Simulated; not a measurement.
## Electronic structure of CoSi₄Ni₂ (slab) in real space

Input file:

```
crystal:
  lattice:
    - [3.851238195, 0.0, 0.0]
    - [-1.9256190975, 3.3352701129, 0.0]
    - [0.0, 0.0, 21.5814360257]
  atoms:
    - { symbol: Si, position: [0.0, 0.0, 0.1853444782] }
    - { symbol: Ni, position: [0.6666666667, 0.3333333333, 0.2217707245] }
    - { symbol: Si, position: [0.3333333333, 0.6666666667, 0.2581969708] }
    - { symbol: Si, position: [0.6666666667, 0.3333333333, 0.3311332772] }
    - { symbol: Ni, position: [0.3333333333, 0.6666666667, 0.3654886357] }
    - { symbol: Si, position: [0.0, 0.0, 0.3976304457] }
    - { symbol: Co, position: [0.4444444444, -0.4444444444, 0.4675979862], spin: 3.0 }
basis:
  ecutwfc: 420
kpoints:
  mp_grid: { grid: [9, 9, 1] }
hamiltonian:
  xc: pbe
  pseudopotentials: { kind: paw, paw: { folder: soft_1 } }
scf:
  occupations: { method: gaussian, width: 0.1 }
output:
  forces: true
  eigenvalues: true
  populations: true
  write_density: true
  write_potential: true
  elf: true
  volumetric_format: npy
magnetization:
  spin_polarized: true
efield:
  axis: 3
  dipole_correction: true
  ramp_width: 0.04
```

Run with:

```sh
dft run input.yaml --threads 2 --pin off --max-ram 6144MiB --backend cpu --events-out ev --progress --plain --runs-dir out
```

A point of a scan over the structure, not its minimum; not relaxed (largest force 1.9 eV/Å); the SCF solution may not be the lowest one; PAW files of the earlier set (soft_1); spin-polarised.

All numbers below come from DFT PBE, scalar-relativistic, plane waves, PAW.

The density is the valence pseudo-density of a PAW calculation; it isn't the true density close to the nuclei.

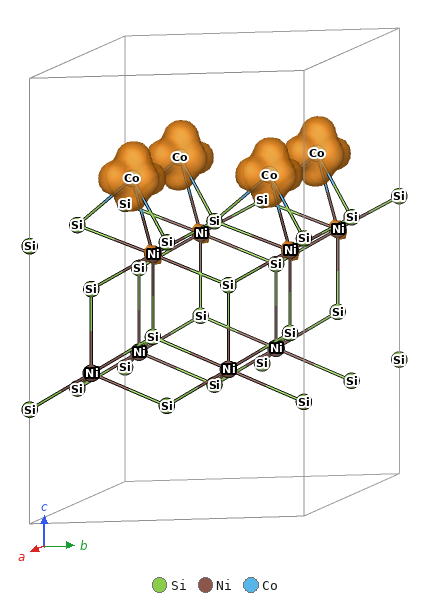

Figure 1. Isosurfaces of the magnetisation density (up minus down) at +0.1 (orange) and −0.1 e/Å³ (purple), seen slightly off an axis. Sticks mark near contacts.

Q: Which atoms carry the moments, and with what signs?

A: The spin density sits on Co: +1.6 μB in one cell of 7 atoms: a single local moment. The cell of the calculation (7 atoms) carries 1.6 μB of net spin moment. Only one sign reaches the isovalue.

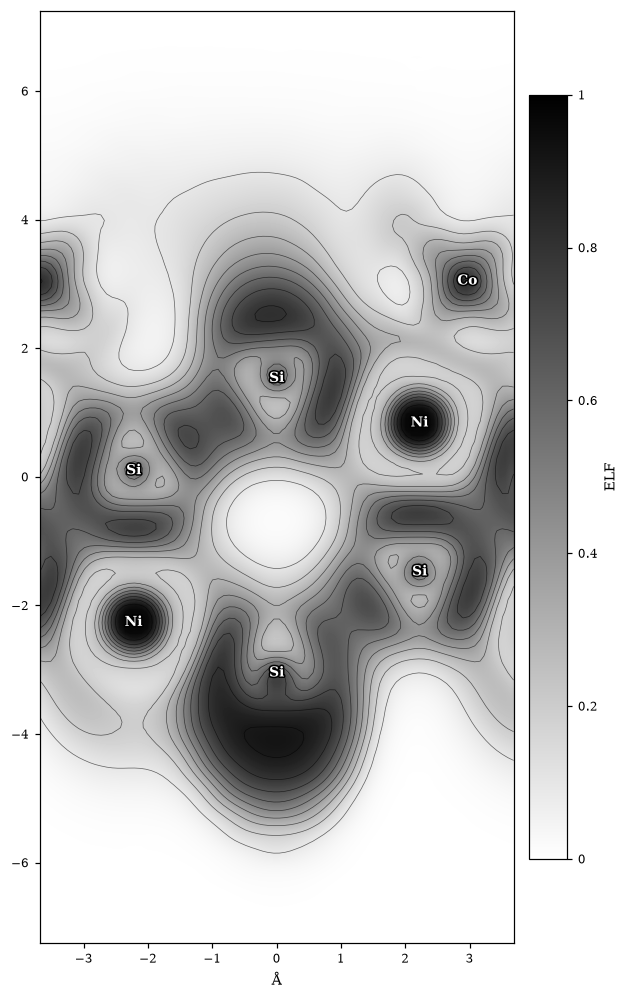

Figure 2. ELF on the (110) plane of the calculation cell, a cut from vacuum to vacuum.

Q: Interpret the plot.

A: The plane passes through Si, Ni and Co nuclei.
Si–Ni (2.32 Å): the ELF peaks at about 0.75 between the atoms.
Co–Ni (2.32 Å): the ELF is about 0.25 at the midpoint (no shared electron pair shows on this line).
Si–Ni (2.36 Å): the ELF peaks at about 0.75 in the valence shell of Si, 0.9 Å from its nucleus, and is about 0.50 at the midpoint.
The features right at Ni and Co lie inside the PAW spheres, where the map follows smoothed inner orbitals and isn't to be read closely.

Run time: the PBE single point behind this (7 atoms in its input) needed 3.7 min on 2 threads of Arm Neoverse V1, with a peak memory of 2 GiB. The host was shared, and the program was a development build.
